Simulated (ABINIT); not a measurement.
# A GW chain in ABINIT: K2Te (Fm-3m), part 3 of 3

Aim: the G0W0 gap of K2Te (Fm-3m) on LDA, step by step.

ABINIT 10.8.3; LDA and many-body steps on it, plane waves. Known limits of the many-body steps: not at the basis limit; exchange with frozen shells missing; no spin-orbit coupling; coarse k mesh.

So far. Step 4 (Empty states on the mesh, 2×2×2 mesh, 91 bands): On this mesh the gap is 1.961 eV. Step 5 (Screening, 2×2×2 mesh, 83 bands, screening to 98 eV): Local fields lower ε∞ by 19 %. On a Γ-centred mesh this coarse the value itself is usually too large, while a short band sum pulls it down.

The database entry behind the starting cell differs from later determinations by our own check (0.1 to 0.3 % short, probably kX units), so it need not match the best structure at ambient conditions.

## Step 6: Self-energy, 2×2×2 mesh, 83 bands, screening to 98 eV

The self-energy is evaluated for the states that the input lists, and the levels follow from it, in one-shot runs by the linearised quasiparticle equation.

This step: G0W0 on LDA, plane waves, norm-conserving pseudopotentials.

run.abi reads:

```
acell 3*1.0 Angstrom
rprim 
  -0.000000000000 4.076000000000 4.076000000000
  4.076000000000 -0.000000000000 4.076000000000
  4.076000000000 4.076000000000 -0.000000000000
ntypat 2
znucl 19 52
natom 3
typat 1 1 2
xred 
  0.250000000000 0.250000000000 0.250000000000
  0.750000000000 0.750000000000 0.750000000000
  0.000000000000 0.000000000000 0.000000000000
pp_dirpath "pseudos"
pseudos "K.upf, Te.upf"
ecut 34
ngkpt 2 2 2
nshiftk 1
shiftk 0 0 0
kptopt 1
chksymbreak 0
istwfk *1
occopt 1
irdwfk 1
optdriver 4
nband 83
gwcalctyp 0
ecutsigx 34
symsigma 1
nkptgw 2
kptgw 
  0.5000000000 0.0000000000 0.0000000000
  0.0000000000 0.0000000000 0.0000000000
bdgw 
  16 19
  15 20
ecuteps 3.6
irdscr 1
ppmodel 1
indata_prefix "in"
outdata_prefix "out"
tmpdata_prefix "tmp"
```

On the command line:

```console
$ OMP_NUM_THREADS=1 mpirun -n 4 abinit run.abi > log
```

Numbers of over 12 decimals in the logs are rounded to 6 here.

What it wrote:

```text
.Version 10.8.3 of ABINIT. v10.8.2 released Aug 2026.

 Symmetries : space group Fm -3 m (#225); Bravais cF (face-center cubic)
[... echo of the input left out ...]
== DATASET  1 ==================================================================
-   mpi_nproc: 4, omp_nthreads: 1 (-1 if OMP is not activated)

--- !DatasetInfo
iteration_state: {dtset: 1, }
dimensions: {natom: 3, nkpt: 3, mband: 83, nsppol: 1, nspinor: 1, nspden: 1, mpw: 8694, }
cutoff_energies: {ecut:  34.0, pawecutdg:  -1.0, }
electrons: {nelect:   3.40000000E+01, charge:   0.00000000E+00, occopt:   1.00000000E+00, tsmear:   1.00000000E-02, }

 SIGMA: Calculation of the GW corrections

 Based on a program developped by R.W. Godby, V. Olevano, G. Onida, and L. Reining.
 Incorporated in ABINIT by V. Olevano, G.-M. Rignanese, and M. Torrent.
.Using double precision arithmetic ; gwpc =  8

[... cell and pseudopotentials left out ...]
--------------------------------------------------------------------------------

 ==== K-mesh for the wavefunctions ====
 Number of points in the irreducible wedge :     3
[... list of points left out ...]
 Together with 48 symmetry operations and time-reversal symmetry
 yields     8 points in the full Brillouin Zone.

 ==== Q-mesh for screening function ====
 Number of points in the irreducible wedge :     3
[... list of points left out ...]
 Together with 48 symmetry operations and time-reversal symmetry
 yields     8 points in the full Brillouin Zone.

 vcoul_init : cutoff-mode = AUXILIARY_FUNCTION
 q-points for optical limit:   1
     1)      0.000010    0.000020    0.000030
 setmesh: FFT mesh size selected  =    60x   60x   60
          total number of points  =       216000

 Number of electrons calculated from density =   34.0000; Expected =   34.0000
 average of density, n =  0.037201
 r_s =    1.8583
 omega_plasma =   18.6050 [eV]

 === KS Band Gaps ===
  >>>> For spin  1
   Minimum direct gap =   2.0198 [eV], located at k-point      :   0.0000  0.0000  0.0000
   Fundamental gap    =   1.9613 [eV], Top of valence bands at :   0.5000  0.0000  0.0000
                                       Bottom of conduction at :   0.0000  0.0000  0.0000
 SIGMA fundamental parameters:
 PLASMON POLE MODEL  1
 number of plane-waves for SigmaX                 8657
 number of plane-waves for SigmaC and W            307
 number of plane-waves for wavefunctions          8657
 number of bands                                    83
 number of independent spin polarizations            1
 number of spinorial components                      1
 number of k-points in IBZ                           3
 number of q-points in IBZ                           3
 number of symmetry operations                      48
 number of k-points in BZ                            8
 number of q-points in BZ                            8
 number of frequencies for dSigma/dE                 9
 frequency step for dSigma/dE [eV]                0.25
 number of omega for Sigma on real axis              0
 max omega for Sigma on real axis  [eV]           0.00
 zcut for avoiding poles [eV]                     0.10

 EPSILON^-1 parameters (SCR file):
 dimension of the eps^-1 matrix on file            307
 dimension of the eps^-1 matrix used               307
 number of plane-waves for wavefunctions          8657
 number of bands                                    83
 number of q-points in IBZ                           3
 number of frequencies                               2
 number of real frequencies                          1
 number of imag frequencies                          1

 matrix elements of self-energy operator (all in [eV])

 Perturbative Calculation

--- !SelfEnergy_ee
iteration_state: {dtset: 1, }
kpoint     : [   0.500,    0.000,    0.000, ]
spin       : 1
KS_gap     :    3.785
QP_gap     :    5.534
Delta_QP_KS:    1.749
data: !SigmaeeData |
     Band     E0 <VxcDFT>   SigX SigC(E0)      Z dSigC/dE  Sig(E)    E-E0       E
       16   0.842 -10.969 -13.653   1.754   0.790  -0.266 -11.703  -0.734   0.107
       17   0.842 -10.969 -13.653   1.754   0.790  -0.266 -11.703  -0.734   0.107
       18   4.627  -7.379  -3.238  -2.902   0.819  -0.221  -6.364   1.014   5.641
       19   5.334  -6.944  -3.330  -2.774   0.817  -0.224  -6.258   0.686   6.020

--- !SelfEnergy_ee
iteration_state: {dtset: 1, }
kpoint     : [   0.000,    0.000,    0.000, ]
spin       : 1
KS_gap     :    2.020
QP_gap     :    3.530
Delta_QP_KS:    1.511
data: !SigmaeeData |
     Band     E0 <VxcDFT>   SigX SigC(E0)      Z dSigC/dE  Sig(E)    E-E0       E
       15   0.783 -10.805 -13.449   1.738   0.790  -0.265 -11.521  -0.717   0.066
       16   0.783 -10.805 -13.449   1.738   0.790  -0.265 -11.521  -0.717   0.066
       17   0.783 -10.805 -13.449   1.738   0.790  -0.265 -11.521  -0.717   0.066
       18   2.803  -6.707  -3.035  -2.710   0.825  -0.212  -5.913   0.794   3.597
       19   5.695  -8.387  -3.512  -2.943   0.816  -0.226  -6.811   1.576   7.272
       20   5.695  -8.387  -3.512  -2.943   0.816  -0.226  -6.811   1.576   7.272

== END DATASET(S) ==============================================================
================================================================================

 -outvars: echo values of variables after computation  --------
           etotal      0.0000000000E+00
            nband          83
             nkpt           3
          spgroup         225
 [... the other variables as echoed above ...]

 Calculation completed.
```

Numbers from this step:

* G0W0 gap on the points computed: 3.490 eV
* starting gap on the mesh: 1.961 eV
* k of the valence top: 0.5, 0, 0
* k of the conduction bottom: 0, 0, 0
* Z at the valence top: 0.79
* Z at the conduction bottom: 0.825
* least direct G0W0 gap on the computed points: 3.531 eV

The gap on the mesh goes from 1.96 eV to 3.49 eV, a correction of +1.53 eV.

Limits: finite bands, cutoff and mesh; exchange with frozen shells missing; no spin-orbit coupling; coarse k mesh. v1 is the top filled band, c1 the lowest empty one. Levels before and after the correction, in eV, zero at the valence-band top of each column:

```
           conduction bottom  valence top
Kohn-Sham               1.96         0.00
     G0W0               3.49         0.00
```

```
                     level  energy (eV)
Kohn-Sham  (0.5 0 0) v2-v1        0.000
Kohn-Sham     (0.5 0 0) c1        3.785
Kohn-Sham     (0.5 0 0) c2        4.492
Kohn-Sham          Γ v3-v1       -0.059
Kohn-Sham             Γ c1        1.961
Kohn-Sham          Γ c2-c3        4.854
     G0W0  (0.5 0 0) v2-v1        0.000
     G0W0     (0.5 0 0) c1        5.534
     G0W0     (0.5 0 0) c2        5.913
     G0W0          Γ v3-v1       -0.041
     G0W0             Γ c1        3.490
     G0W0          Γ c2-c3        7.165
```

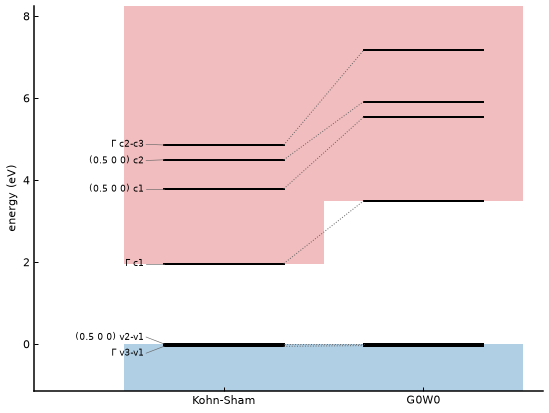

Levels before and after the correction. Shaded: valence and conduction bands.

## Step 8: What came out

```yaml
lda_gap: 1.96 eV, indirect
g0w0_gap_on_the_mesh: 3.49 eV
gw_settings: 2×2×2 mesh, 83 bands, screening to 98 eV, Godby-Needs plasmon pole
known_limits: not at the basis limit; exchange with frozen shells missing; no spin-orbit coupling; coarse k mesh
```

G0W0 moves the gap on the mesh from 1.96 eV to 3.49 eV (+1.53 eV), with Z of 0.79 and 0.82 at the edges. Local fields lower the RPA ε∞ on this mesh from 6.38 to 5.16; a Γ-centred mesh this coarse tends to raise both, most where the direct gap is narrow, while a short band sum lowers them. Only 2 of the mesh's irreducible points were corrected, so a valley elsewhere could overtake. The dearest step here is «bands along the symmetry lines». Bands and cutoff are finite, so the gap is not at the basis limit. The miss can reach some tenths of an eV and take either sign; the mesh is an error of its own. In the G0W0 run levels were corrected at 2 k points alone, so a gap called «on the mesh» is the least over those, and an edge elsewhere would be missed. The 2×2×2 mesh is coarse for this cell, which bears on the long-range parts of exchange and screening. The norm-conserving file of at least one element keeps a d shell over frozen s and p shells of the same row. Exchange with those shells is missing from the self-energy, an error of 0.3 to 0.9 eV in cases checked, whose sign depends on which edge lies on those atoms. The many-body steps are scalar-relativistic: spin-orbit coupling is not in them.

[Paths, hosts, dates, memory and timing lines, banners, echoed tables and standing remarks are left out of the program output.]

[Logs are printed without paths, hosts, clocks, repeated set-up lines and the standing remarks that a program may print on its own settings, such as how far it seeks lower states.]

[Runs of the session that timed out or met a known fault of the program may be left out.]

[Hosts, paths, dates, database ids (printed as entryN), source tags and the programs' standing remarks are cut or masked in the printed files.]

[G0W0 gaps are taken among the corrected bands and points alone; a level outside them can change the order at an edge.]

[Where the unnamed code stands beside ABINIT at settings called matched, ABINIT's density can come from a denser mesh and the files from another edition; pairs whose starting gaps differed by over 0.03 eV were left out, so agreement reads better than it is.]
